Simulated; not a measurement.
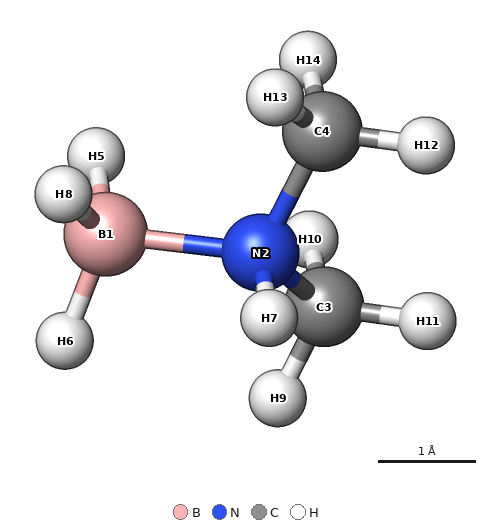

Fig. 1: The structure (ball-and-stick view, seen at a tilt; atoms are numbered from 1 in the order of the input). Bond lengths as drawn: B–H 1.21 to 1.22 Å, B–N 1.62 Å, C–H 1.09 Å, C–N 1.47 Å and H–N 1.02 Å.

C2H10BN: single-point calculation

System: C2H10BN.
Method: RKS wB97X-V/def2-TZVPP.

The geometry is the product side of a reaction. The reaction was set up to form B1–H8 and N2–H7 and to break B1–N2 and H7–H8 (atoms counted from 1 in the order of the input); sticks are drawn by distance alone. The geometry comes from this level: PBE0-D4/def2-TZVP.

## Log
```
Functional definition: wB97X-V
  name "wB97X-V"
  cite "Mardirossian & Head-Gordon, Phys. Chem. Chem. Phys. 16, 9904 (2014) doi:10.1039/C3CP54374A"
  cite "Becke, J. Chem. Phys. 107, 8554 (1997) doi:10.1063/1.475007"
  cite "Vydrov & Van Voorhis, J. Chem. Phys. 133, 244103 (2010) doi:10.1063/1.3521275"
  parameter omega = 0.3/bohr
  parameter cx = 0.167
  parameter cx1 = 0.603
  parameter cx2 = 1.194
  parameter css0 = 0.556
  parameter css1 = -0.257
  parameter cos0 = 1.219
  parameter cos1 = -1.850
  parameter b = 6.0
  parameter c = 0.01
  exchange = spin_sum(e_x_unif_sr(omega)*poly(b97_u_x, 1 - cx, cx1, cx2)) + cx*exact_x_sr(omega) + exact_x_lr(omega)
  correlation = spin_sum(e_c_pw_same_spin*poly(b97_u_same, css0, css1))
      + integral(e_c_pw_opposite_spin*poly(b97_u_opposite, cos0, cos1)) + vv10(b, c)
1274 factors; their error is unknown
364 factors; integrals over basis functions are off by at most 1.5e-5 eV
mean field evaluation 1: about -4400.6757 eV, gradient 3.7e1 eV
mean field evaluation 2: about -4402.6119 eV, gradient 2.5e1 eV
mean field evaluation 4: about -4403.9726 eV, gradient 1.7e0 eV
mean field evaluation 8: about -4403.9843 eV, gradient 6.8e-2 eV
mean field evaluation 16: about -4403.9639 eV, gradient 7.4e-5 eV
mean field -4403.96386498 eV, -161.8426869241 hartree, gradient 7.4e-5 eV, S^2 0.000000; 0 other end points of the search recorded, 0 dependent functions left out
reference -4403.96386275 eV, -161.8426868420 hartree; 17, 17 occupied and 247, 247 virtual orbitals, 1274 factors
Total energy: -4403.96386275 eV, -161.8426868420 hartree
```

This output came from the following input.

## Input
```yaml
crystal:
  periodic: [false, false, false]
  atoms:
    - {symbol: B, position_ang: [0.126657, -0.272425, 1.483240]}
    - {symbol: N, position_ang: [0.333742, -0.154706, -0.123515]}
    - {symbol: C, position_ang: [-0.698596, -0.894953, -0.859545]}
    - {symbol: C, position_ang: [0.403949, 1.245156, -0.560623]}
    - {symbol: H, position_ang: [-0.948881, 0.248878, 1.706156]}
    - {symbol: H, position_ang: [0.140165, -1.461499, 1.730285]}
    - {symbol: H, position_ang: [1.231588, -0.590318, -0.316573]}
    - {symbol: H, position_ang: [1.058818, 0.327198, 1.979880]}
    - {symbol: H, position_ang: [-0.684140, -1.933644, -0.535313]}
    - {symbol: H, position_ang: [-1.667411, -0.465832, -0.605331]}
    - {symbol: H, position_ang: [-0.536783, -0.831282, -1.938772]}
    - {symbol: H, position_ang: [0.568516, 1.314544, -1.639082]}
    - {symbol: H, position_ang: [1.209333, 1.740847, -0.022232]}
    - {symbol: H, position_ang: [-0.537056, 1.728039, -0.298574]}
basis:
  gaussian: {orbitals: def2-TZVPP}
hamiltonian: {xc: {name: wB97X-V}}
```

Launched with:
```bash
dft run in.yaml --threads 4 --pin off --events-out ev --progress --plain --max-ram 9574MiB
```

## Summary

| quantity | value |
| --- | --- |
| outcome | converged |
| total energy | −4403.9639 eV |
| SCF solution under orbital rotations | stable |
| hardware | 4 threads of Arm Neoverse V1, 23 GiB of memory available, shared host |
| wall time | 7 s (CPU time 26 s) |
| peak memory | 0.62 GiB |
